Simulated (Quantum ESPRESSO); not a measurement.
# Atomic motion in the optical modes of PbI₂

PbI₂ (space group P3̄m1, No. 164). The arrows show how the atoms move in two of the vibrations at the zone centre; half a period later all arrows turn round. Modes computed with LDA in Quantum ESPRESSO (a plane-wave cutoff of 952 eV and 6 × 6 × 4 k-points), at the computed lattice constants.

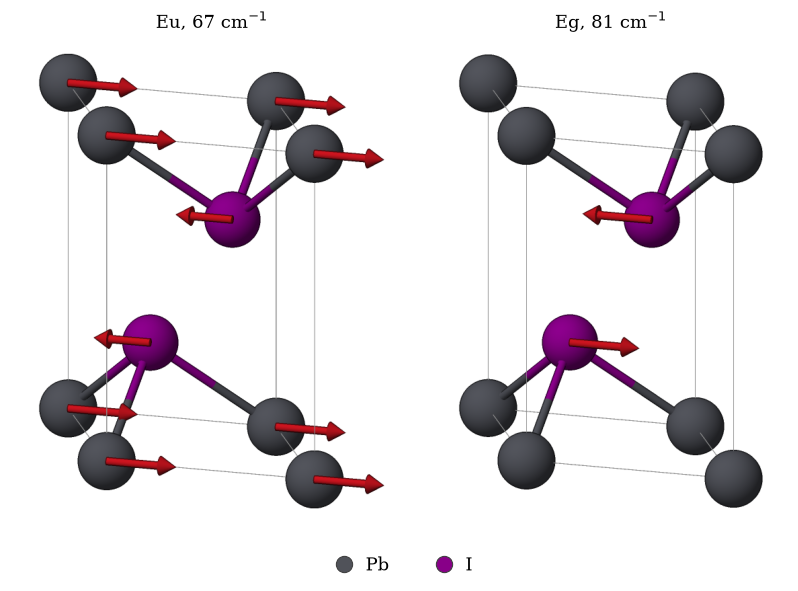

The Eu mode at 67 cm⁻¹ is twofold, so the motion can also point elsewhere; in it Pb has 55 % of the kinetic energy. It absorbs infrared light. The Eg mode at 81 cm⁻¹ is twofold, so the motion can also point elsewhere; in it the Pb atom stays at rest and the I atoms move. It absorbs no infrared light. For polar vibrations these are the transverse frequencies; the longitudinal partner, which the crystal's own electric field lifts, lies higher.

Measured cost of this study's runs, whether or not they are used above (LDA, PbI2, 3 atoms, k-mesh 6×6×4, cutoff 70 Ry), on shared hosts:

| program | run | hardware | wall time |
| --- | --- | --- | --- |
| Quantum ESPRESSO's pw.x | SCF | 4 MPI ranks of Intel Xeon 6975P-C (Granite Rapids) | 9.5 s |
| Quantum ESPRESSO's ph.x | phonons by linear response | 4 MPI ranks of Intel Xeon 6975P-C (Granite Rapids) | 4.4 min |
| Quantum ESPRESSO's dynmat.x | zone-centre modes, IR and Raman | 1 thread of Intel Xeon 6975P-C (Granite Rapids) | 0.63 s |

Each time is that of one step. Some steps read the files of earlier runs, which need not all be listed here.

[This study's Quantum ESPRESSO runs used version 7.5.]
